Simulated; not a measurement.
Run report: WCSe2, geometry relaxation (part 1 of 2)

System: WCSe2 (slab, 4 atoms in the cell).
Method: DFT PBE+D3(BJ), scalar-relativistic, plane waves, PAW, PAW set soft_1, spin-polarised.

The structure derives from an entry of the Crystallography Open Database. The input holds or restrains some coordinates. Forces given for the steps count only the free coordinates.

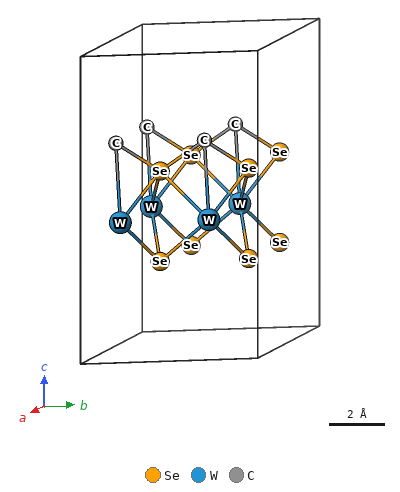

Fig. 1: The starting structure (ball-and-stick view of the 2 × 2 repeat of the cell, with the vacuum cut short, seen slightly off an axis). An atom can appear more than once, as a periodic image.

### Input
```yaml
crystal:
  lattice:
    - [3.2854926884, 0.0, 0.0]
    - [-1.6427463442, 2.8453201321, 0.0]
    - [0.0, 0.0, 18.8693233336]
  atoms:
    - { symbol: Se, position: [0.3333333333, 0.6666666667, 0.2119842842] }
    - { symbol: W, position: [0.6666666667, 0.3333333333, 0.3012647336] }
    - { symbol: Se, position: [0.3333333333, 0.6666666667, 0.390545183] }
    - { symbol: C, position: [0.3333333333, 1.1666666667, 0.4483438929], spin: 2.0 }
basis:
  ecutwfc: 420
kpoints:
  mp_grid: { grid: [9, 9, 1] }
hamiltonian:
  xc: pbe
  pseudopotentials: { kind: paw, paw: { folder: soft_1 } }
  dispersion: d3bj
scf:
  occupations: { method: gaussian, width: 0.05 }
output:
  forces: true
  eigenvalues: true
  populations: true
magnetization:
  spin_polarized: true
relax:
  adjacent_minimum: "off"
  f_tol: 0.025
  max_steps: 30
  constraints: [{ sites: [0, 1] }, { sites: [3], fix: xy }]
efield:
  axis: 3
  dipole_correction: true
  ramp_width: 0.04
```

Run on 1 thread of Arm Neoverse V1, 24 GiB of memory available, shared host.

Run as:
```bash
dft run input.yaml --threads 1 --pin off --max-ram 3072MiB --backend cpu --events-out ev --progress --plain --runs-dir out
```

### What the program printed
```
Engine: dft, aarch64-unknown-linux-gnu
Pseudopotentials: kind: paw
Pseudopotential: Se, paw, valence charge 16, recommended cutoff 420 eV (normal), [file]
Pseudopotential: W, paw, valence charge 14, recommended cutoff 420 eV (normal), [file]
Pseudopotential: C, paw, valence charge 4, recommended cutoff 420 eV (normal), [file]
Functional definition: PBE
  parameter kappa = 0.804
  parameter beta = 0.06672455060314922
  exchange = pbe_x(kappa = kappa, mu = beta*pi^2/3)
  correlation = pbe_c(beta = beta)
Crystal: 4 atoms, lattice volume = 176.396 Å³
Basis set: ecut = 420 eV, 3519 PW (Γ), exchange–correlation on 48×48×256 points (8 copies of the dense FFT grid, shifted against one another)
Bands: 32, of which v1, the nominal top of the filled ones, is band 25 counted from 1 (24 counted from 0)
Symmetry: 2 space group operations
k-points: 25 of 81 (time reversal used)
Non-local potential: Se, projectors of the file, l = 0: 2, l = 1: 2, l = 2: 3, l = 3: 1
Non-local potential: W, projectors of the file, l = 0: 3, l = 1: 2, l = 2: 2, l = 3: 1
Non-local potential: C, projectors of the file, l = 0: 2, l = 1: 2, l = 2: 1
PAW form: soft (Blöchl's): semilocal exchange-correlation on the pseudo side does not see the compensation charge
PAW one-centre angular grid: Se, 590 points (default); XC on 64 Gauss nodes
PAW one-centre angular grid: W, 590 points (default); XC on 64 Gauss nodes
PAW one-centre angular grid: C, 110 points (default); XC on 64 Gauss nodes
Initial density: superposition of atomic densities (neutral atoms: chi_scale 0, normalization atom)
Starting moments: Σ|m| = 2 μB on 1 of 4 sites
Initial wavefunctions: pseudopotential atomic-orbital guess
Functional: x = pbe(κ = 0.804, μ = 0.2195149727645171), c = pbe(β = 0.06672455060314922)
iter 1 solved again at ethr=2.85e-3 eV; its pass at ethr=3.10e-3 eV (dr2=1.42e0 eV) is discarded
SCF iter   1: F=—  HF=-21570.367583 eV  |F-HF|=—  |Δ(HF+E_count)|=         —  Δρ=1.84e-2 (↑1.50e-2 ↓1.84e-2)  dr2=1.44e0  dr2_m=2.33e-1  M=1.210 μB ∫|m|=1.246 μB  β_m=0.76  ethr=2.85e-3  p=0.000 e·Å  D=2.61e-6 V/Å  ΔV_dip=-0.00 eV  dr2_dipole=2.46e-6  V_vac-E_F(+/−)=5.18/5.18 eV  ⟨swp⟩=1.0  Hψ=10047  notcnv=0
Mixer restart at iter 1: flushing history
efield: sawtooth ramp at fractional position 0.8102 (placed from the atoms, in the widest stretch of the axis that holds none; the zero of the levels goes with the place), width 0.0400; the density the first Hamiltonian is built on has a dipole p = 0.000 e·Å; the dipole correction subtracts the counter field D = 2.61e-6 V/Å, which shifts the + side's vacuum level by -0.00 eV against the − side's; the planar-averaged density in the ramp window peaks in size at 2.4e-6 e/Å³
preconditioner: auto → LDOS  [metal: Δε(μ)=0.020 eV  Ē_g=9.676 eV  σ=0.050 eV  W_gap=0.21  n_scr=18 (ndim 8)  ℏωp=13.1 eV  f_vac=0.598  D(μ)=2.01/eV (n_scr^D=8)]
spin=Collinear: LDOS preconditioning applied to the charge; magnetization (m = ρ↑ − ρ↓) channel mixes plain (no charge-response kernel on spin).
SCF iter   2: F=—  HF=-21570.870915 eV  |F-HF|=—  |Δ(HF+E_count)|=   5.03e-1  Δρ=1.00e-2 (↑8.44e-3 ↓1.00e-2)  dr2=3.89e-1  dr2_m=5.33e-2  M=1.042 μB ∫|m|=1.076 μB  β_m=0.45  ethr=2.85e-3  p=-0.041 e·Å  D=-4.25e-2 V/Å  ΔV_dip=0.80 eV  dr2_dipole=1.17e-3  V_vac-E_F(+/−)=5.19/4.39 eV  ⟨swp⟩=2.8  Hψ=2806  notcnv=0  defer=10
density mixer auto → msr1: a metal under ldos (density of states about μ 1.05 of a free-electron gas's, 18 screened modes)
SCF iter   3: F=—  HF=-21571.214068 eV  |F-HF|=—  |Δ(HF+E_count)|=   3.43e-1  Δρ=4.84e-3 (↑4.84e-3 ↓3.29e-3)  dr2=5.08e-2  dr2_m=1.16e-2  M=0.791 μB ∫|m|=0.829 μB  β_m=0.62  ethr=7.78e-4  p=-0.072 e·Å  D=-7.42e-2 V/Å  ΔV_dip=1.40 eV  dr2_dipole=7.93e-4  V_vac-E_F(+/−)=5.35/3.95 eV  ⟨swp⟩=3.1  Hψ=2867  notcnv=0  defer=62
SCF iter   4: F=—  HF=-21571.355154 eV  |F-HF|=—  |Δ(HF+E_count)|=         —  Δρ=8.80e-3 (↑8.80e-3 ↓7.71e-3)  dr2=6.23e-2  dr2_m=9.65e-2  M=0.222 μB ∫|m|=0.356 μB  β_m=0.62  ethr=1.02e-4  p=-0.084 e·Å  D=-8.60e-2 V/Å  ΔV_dip=1.62 eV  dr2_dipole=7.64e-3  V_vac-E_F(+/−)=5.64/4.02 eV  ⟨swp⟩=2.3  Hψ=2561  notcnv=0  defer=97
SCF iter   5: F=—  HF=-21571.326378 eV  |F-HF|=—  |Δ(HF+E_count)|=   2.88e-2  Δρ=4.80e-3 (↑4.13e-3 ↓4.80e-3)  dr2=3.91e-2  dr2_m=2.90e-2  M=0.186 μB ∫|m|=0.269 μB  β_m=0.81  ethr=1.02e-4  p=-0.090 e·Å  D=-9.20e-2 V/Å  ΔV_dip=1.74 eV  dr2_dipole=1.02e-2  V_vac-E_F(+/−)=5.85/4.12 eV  ⟨swp⟩=2.4  Hψ=2445  notcnv=0  defer=97
SCF iter   6: F=—  HF=-21571.328992 eV  |F-HF|=—  |Δ(HF+E_count)|=   2.61e-3  Δρ=2.12e-3 (↑2.12e-3 ↓2.01e-3)  dr2=2.99e-3  dr2_m=6.34e-3  M=0.116 μB ∫|m|=0.161 μB  β_m=0.91  ethr=7.82e-5  p=-0.098 e·Å  D=-1.01e-1 V/Å  ΔV_dip=1.91 eV  dr2_dipole=6.06e-5  V_vac-E_F(+/−)=6.00/4.10 eV  ⟨swp⟩=2.1  Hψ=2470  notcnv=0  defer=99
SCF iter   7: F=—  HF=-21571.328833 eV  |F-HF|=—  |Δ(HF+E_count)|=   1.59e-4  Δρ=4.31e-4 (↑4.31e-4 ↓2.61e-4)  dr2=2.84e-4  dr2_m=1.56e-4  M=0.106 μB ∫|m|=0.122 μB  β_m=0.95  ethr=5.99e-6  p=-0.102 e·Å  D=-1.04e-1 V/Å  ΔV_dip=1.97 eV  dr2_dipole=6.03e-6  V_vac-E_F(+/−)=6.10/4.13 eV  ⟨swp⟩=3.1  Hψ=3088  notcnv=0  defer=107
SCF iter   8: F=—  HF=-21571.328978 eV  |F-HF|=—  |Δ(HF+E_count)|=   1.45e-4  Δρ=2.05e-4 (↑2.05e-4 ↓2.01e-4)  dr2=2.35e-4  dr2_m=3.44e-5  M=0.105 μB ∫|m|=0.118 μB  β_m=0.84  ethr=5.67e-7  p=-0.103 e·Å  D=-1.06e-1 V/Å  ΔV_dip=1.99 eV  dr2_dipole=2.02e-6  V_vac-E_F(+/−)=6.12/4.13 eV  ⟨swp⟩=3.1  Hψ=3045  notcnv=0  defer=104
SCF iter   9: F=—  HF=-21571.328960 eV  |F-HF|=—  |Δ(HF+E_count)|=   1.75e-5  Δρ=1.02e-4 (↑1.02e-4 ↓7.98e-5)  dr2=7.52e-6  dr2_m=1.23e-5  M=0.105 μB ∫|m|=0.116 μB  β_m=0.90  ethr=4.69e-7  p=-0.103 e·Å  D=-1.06e-1 V/Å  ΔV_dip=1.99 eV  dr2_dipole=5.54e-12  V_vac-E_F(+/−)=6.13/4.14 eV  ⟨swp⟩=2.0  Hψ=2552  notcnv=0  defer=106
SCF iter  10: F=—  HF=-21571.328974 eV  |F-HF|=—  |Δ(HF+E_count)|=   1.36e-5  Δρ=2.91e-5 (↑2.74e-5 ↓2.91e-5)  dr2=1.87e-6  dr2_m=1.10e-6  M=0.104 μB ∫|m|=0.116 μB  β_m=0.92  ethr=1.50e-8  p=-0.103 e·Å  D=-1.06e-1 V/Å  ΔV_dip=1.99 eV  dr2_dipole=1.60e-8  V_vac-E_F(+/−)=6.14/4.14 eV  ⟨swp⟩=3.2  Hψ=3397  notcnv=0  defer=107
SCF iter  11: F=—  HF=-21571.328975 eV  |F-HF|=—  |Δ(HF+E_count)|=   1.28e-6  Δρ=1.78e-5 (↑1.78e-5 ↓1.35e-5)  dr2=8.42e-7  dr2_m=3.15e-7  M=0.104 μB ∫|m|=0.116 μB  β_m=0.90  ethr=3.74e-9  p=-0.103 e·Å  D=-1.06e-1 V/Å  ΔV_dip=2.00 eV  dr2_dipole=9.57e-8  V_vac-E_F(+/−)=6.14/4.14 eV  ⟨swp⟩=2.7  Hψ=2919  notcnv=0  defer=107
SCF iter  12: F=—  HF=-21571.328975 eV  |F-HF|=—  |Δ(HF+E_count)|=   3.41e-7  Δρ=7.17e-6 (↑6.68e-6 ↓7.17e-6)  dr2=4.68e-7  dr2_m=5.69e-8  M=0.105 μB ∫|m|=0.116 μB  β_m=0.85  ethr=1.68e-9  p=-0.103 e·Å  D=-1.06e-1 V/Å  ΔV_dip=1.99 eV  dr2_dipole=6.83e-8  V_vac-E_F(+/−)=6.13/4.14 eV  ⟨swp⟩=3.2  Hψ=3003  notcnv=0  defer=107
SCF iter  13: F=—  HF=-21571.328975 eV  |F-HF|=—  |Δ(HF+E_count)|=   5.41e-8  Δρ=3.09e-6 (↑2.92e-6 ↓3.09e-6)  dr2=6.53e-8  dr2_m=9.28e-9  M=0.105 μB ∫|m|=0.116 μB  β_m=0.79  ethr=9.37e-10  p=-0.103 e·Å  D=-1.06e-1 V/Å  ΔV_dip=1.99 eV  dr2_dipole=6.11e-9  V_vac-E_F(+/−)=6.13/4.14 eV  ⟨swp⟩=9.8  Hψ=6747  notcnv=0
SCF iter  14: F=-21571.328976 eV  HF=-21571.328976 eV  |F-HF|=7.77e-9  |Δ(HF+E_count)|=   2.15e-8  Δρ=1.28e-6 (↑1.28e-6 ↓1.24e-6)  dr2=2.09e-9  dr2_m=2.22e-9  M=0.105 μB ∫|m|=0.116 μB  ethr=1.31e-10  p=-0.103 e·Å  D=-1.06e-1 V/Å  ΔV_dip=1.99 eV  dr2_dipole=2.57e-10  V_vac-E_F(+/−)=6.13/4.14 eV  ⟨swp⟩=3.7  Hψ=3487  notcnv=0
SCF 1 converged in 14 iterations: F = -21571.328976 eV  dr2 = 2.09e-9
  greatest PAW one-centre occupation: 1.000 electrons in one spin orbital (limit 2), on the Se atom at site 2 (counted from 0), in its partial waves of l = 2
relax step   1: F+E_penalty+E_count = -21571.32897553 eV  Δ(F+E_penalty+E_count) = +0.000e0 eV  max|allowed force component| = 9.999e-1 eV/Å  Δτ_max = 0.0000 Å  (14 SCF iters, dr2 threshold 1.56e-5 eV, accepted)
Initial density: handed on by an earlier stage of this run
Starting moments: Σ|m| = 2 μB on 1 of 4 sites; this step starts from the density that it was given
Initial wavefunctions: those handed on with the density
iter 1 solved again at ethr=2.97e-4 eV; its pass at ethr=3.10e-3 eV (dr2=1.48e-1 eV) is discarded
SCF iter   1: F=—  HF=-21571.437794 eV  |F-HF|=—  |Δ(HF+E_count)|=         —  Δρ=6.60e-3 (↑5.13e-3 ↓6.60e-3)  dr2=1.46e-1  dr2_m=2.54e-2  M=0.078 μB ∫|m|=0.169 μB  β_m=1.00  ethr=2.97e-4  p=-0.103 e·Å  D=-1.06e-1 V/Å  ΔV_dip=2.00 eV  dr2_dipole=1.31e-2  V_vac-E_F(+/−)=6.08/4.09 eV  ⟨swp⟩=1.8  Hψ=7260  notcnv=0  defer=74
efield: sawtooth ramp at fractional position 0.8102 (handed on by an earlier solve), width 0.0400; the density the first Hamiltonian is built on has a dipole p = -0.103 e·Å; the dipole correction subtracts the counter field D = -1.06e-1 V/Å, which shifts the + side's vacuum level by +2.00 eV against the − side's; the planar-averaged density in the ramp window peaks in size at 1.3e-5 e/Å³
preconditioner: auto → LDOS  [metal: Δε(μ)=0.013 eV  Ē_g=9.177 eV  σ=0.050 eV  W_gap=0.15  n_scr=18 (ndim 8)  ℏωp=13.1 eV  f_vac=0.597  D(μ)=1.86/eV (n_scr^D=8)]
spin=Collinear: LDOS preconditioning applied to the charge; magnetization (m = ρ↑ − ρ↓) channel mixes plain (no charge-response kernel on spin).
SCF iter   2: F=—  HF=-21571.479608 eV  |F-HF|=—  |Δ(HF+E_count)|=   4.18e-2  Δρ=3.39e-3 (↑2.74e-3 ↓3.39e-3)  dr2=3.97e-2  dr2_m=3.68e-3  M=0.035 μB ∫|m|=0.071 μB  β_m=0.41  ethr=2.91e-4  p=-0.102 e·Å  D=-1.05e-1 V/Å  ΔV_dip=1.98 eV  dr2_dipole=2.91e-3  V_vac-E_F(+/−)=6.15/4.17 eV  ⟨swp⟩=2.4  Hψ=2269  notcnv=0  defer=107
density mixer auto → msr1: a metal under ldos (density of states about μ 1.18 of a free-electron gas's, 18 screened modes)
SCF iter   3: F=—  HF=-21571.479931 eV  |F-HF|=—  |Δ(HF+E_count)|=   3.23e-4  Δρ=1.67e-3 (↑1.35e-3 ↓1.67e-3)  dr2=2.35e-3  dr2_m=2.25e-3  M=0.004 μB ∫|m|=0.024 μB  β_m=0.67  ethr=7.95e-5  p=-0.101 e·Å  D=-1.04e-1 V/Å  ΔV_dip=1.96 eV  dr2_dipole=2.21e-5  V_vac-E_F(+/−)=6.18/4.22 eV  ⟨swp⟩=2.2  Hψ=2411  notcnv=0  defer=107
SCF iter   4: F=—  HF=-21571.483074 eV  |F-HF|=—  |Δ(HF+E_count)|=   3.14e-3  Δρ=3.34e-4 (↑2.61e-4 ↓3.34e-4)  dr2=4.43e-4  dr2_m=3.49e-5  M=0.007 μB ∫|m|=0.012 μB  β_m=0.61  ethr=4.70e-6  p=-0.099 e·Å  D=-1.01e-1 V/Å  ΔV_dip=1.91 eV  dr2_dipole=4.74e-7  V_vac-E_F(+/−)=6.14/4.23 eV  ⟨swp⟩=3.0  Hψ=2821  notcnv=0  defer=110
SCF iter   5: F=—  HF=-21571.483047 eV  |F-HF|=—  |Δ(HF+E_count)|=   2.71e-5  Δρ=1.29e-4 (↑8.38e-5 ↓1.29e-4)  dr2=5.44e-5  dr2_m=9.31e-6  M=0.006 μB ∫|m|=0.009 μB  β_m=0.80  ethr=8.87e-7  p=-0.099 e·Å  D=-1.01e-1 V/Å  ΔV_dip=1.91 eV  dr2_dipole=2.54e-6  V_vac-E_F(+/−)=6.13/4.23 eV  ⟨swp⟩=2.0  Hψ=2135  notcnv=0  defer=110
iter 6 did not close the SCF: its close was put off for a magnetic moment that had not settled (scf_convergence_deferred on its scf_iter line)
SCF iter   6: F=-21571.483078 eV  HF=-21571.483085 eV  |F-HF|=6.57e-6  |Δ(HF+E_count)|=   3.78e-5  Δρ=4.18e-5 (↑4.06e-5 ↓4.18e-5)  dr2=9.43e-6  dr2_m=1.98e-6  M=0.005 μB ∫|m|=0.006 μB  β_m=0.85  ethr=1.09e-7  p=-0.098 e·Å  D=-1.01e-1 V/Å  ΔV_dip=1.91 eV  dr2_dipole=2.82e-6  V_vac-E_F(+/−)=6.13/4.23 eV  ⟨swp⟩=10.2  Hψ=7817  notcnv=0
iter 7 did not close the SCF: its close was put off for a magnetic moment that had not settled (scf_convergence_deferred on its scf_iter line)
SCF iter   7: F=-21571.483090 eV  HF=-21571.483090 eV  |F-HF|=8.22e-7  |Δ(HF+E_count)|=   5.37e-6  Δρ=2.64e-5 (↑2.32e-5 ↓2.64e-5)  dr2=2.05e-6  dr2_m=8.54e-7  M=0.004 μB ∫|m|=0.004 μB  β_m=0.93  ethr=1.89e-8  p=-0.099 e·Å  D=-1.01e-1 V/Å  ΔV_dip=1.91 eV  dr2_dipole=6.02e-8  V_vac-E_F(+/−)=6.13/4.23 eV  ⟨swp⟩=5.2  Hψ=5959  notcnv=0
iter 8 did not close the SCF: its close was put off for a magnetic moment that had not settled (scf_convergence_deferred on its scf_iter line)
SCF iter   8: F=-21571.483093 eV  HF=-21571.483093 eV  |F-HF|=1.10e-7  |Δ(HF+E_count)|=   2.22e-6  Δρ=1.16e-5 (↑1.15e-5 ↓1.16e-5)  dr2=1.77e-7  dr2_m=1.86e-7  M=0.002 μB ∫|m|=0.002 μB  β_m=0.96  ethr=4.11e-9  p=-0.099 e·Å  D=-1.01e-1 V/Å  ΔV_dip=1.91 eV  dr2_dipole=1.14e-8  V_vac-E_F(+/−)=6.14/4.23 eV  ⟨swp⟩=4.1  Hψ=6009  notcnv=0
iter 9 did not close the SCF: its close was put off for a magnetic moment that had not settled (scf_convergence_deferred on its scf_iter line)
SCF iter   9: F=-21571.483093 eV  HF=-21571.483093 eV  |F-HF|=4.99e-8  |Δ(HF+E_count)|=   7.00e-7  Δρ=6.11e-6 (↑5.12e-6 ↓6.11e-6)  dr2=1.44e-7  dr2_m=3.36e-8  M=0.001 μB ∫|m|=0.001 μB  β_m=0.95  ethr=3.53e-10  p=-0.099 e·Å  D=-1.01e-1 V/Å  ΔV_dip=1.91 eV  dr2_dipole=6.76e-11  V_vac-E_F(+/−)=6.14/4.23 eV  ⟨swp⟩=2.6  Hψ=5452  notcnv=0
SCF iter  10: F=-21571.483093 eV  HF=-21571.483093 eV  |F-HF|=1.08e-8  |Δ(HF+E_count)|=   1.19e-7  Δρ=3.04e-6 (↑3.04e-6 ↓3.00e-6)  dr2=4.39e-8  dr2_m=1.00e-8  M=0.000 μB ∫|m|=0.001 μB  ethr=2.89e-10  p=-0.099 e·Å  D=-1.01e-1 V/Å  ΔV_dip=1.91 eV  dr2_dipole=4.62e-9  V_vac-E_F(+/−)=6.14/4.23 eV  ⟨swp⟩=2.5  Hψ=4958  notcnv=0
the starting moments were not kept: the SCF closed with an absolute magnetisation of 5.3e-4 μB, where they sum to 2 μB in size (1 site). That is at most 0.1 of that sum. Measured as dr2_m measures the in/out step, that magnetisation stands 8.4e-8 eV from none, at or under the dr2_threshold of 6.2e-5 eV: it is no larger than a step whose dr2_m would equal this threshold.
SCF 2 converged in 10 iterations: F = -21571.483093 eV  dr2 = 4.39e-8
relax step   2: F+E_penalty+E_count = -21571.48309344 eV  Δ(F+E_penalty+E_count) = -1.541e-1 eV  max|allowed force component| = 4.002e-1 eV/Å  Δτ_max = 0.1929 Å  (10 SCF iters, dr2 threshold 6.25e-5 eV, accepted)
[... from here on the SCF iterations and repeated set-up lines of each step are left out, up to the last step ...]
SCF 3 converged in 8 iterations: F = -21571.500900 eV  dr2 = 4.95e-8
relax step   3: F+E_penalty+E_count = -21571.50089968 eV  Δ(F+E_penalty+E_count) = -1.781e-2 eV  max|allowed force component| = 1.725e-1 eV/Å  Δτ_max = 0.0900 Å  (8 SCF iters, dr2 threshold 1.00e-5 eV, accepted)
SCF 4 converged in 7 iterations: F = -21571.502058 eV  dr2 = 1.14e-8
relax step   4: F+E_penalty+E_count = -21571.50205819 eV  Δ(F+E_penalty+E_count) = -1.159e-3 eV  max|allowed force component| = 4.857e-2 eV/Å  Δτ_max = 0.0118 Å  (7 SCF iters, dr2 threshold 4.77e-6 eV, accepted)
SCF 5 converged in 11 iterations: F = -21571.502563 eV  dr2 = 6.84e-11
relax step   5: F+E_penalty+E_count = -21571.50256279 eV  Δ(F+E_penalty+E_count) = -5.046e-4 eV  max|allowed force component| = 2.696e-2 eV/Å  Δτ_max = 0.0103 Å  (11 SCF iters, accepted)
SCF 6 converged in 14 iterations: F = -21571.502995 eV  dr2 = 7.87e-11
relax step   6: F+E_penalty+E_count = -21571.50299450 eV  Δ(F+E_penalty+E_count) = -4.317e-4 eV  max|allowed force component| = 2.834e-2 eV/Å  Δτ_max = 0.0151 Å  (14 SCF iters, accepted)
```

Cost: the PBE+D3(BJ) relaxation behind this (4 atoms in its input) needed 5.3 min of wall time on one thread of Arm Neoverse V1. The machine was shared with other jobs. The program was a development build.
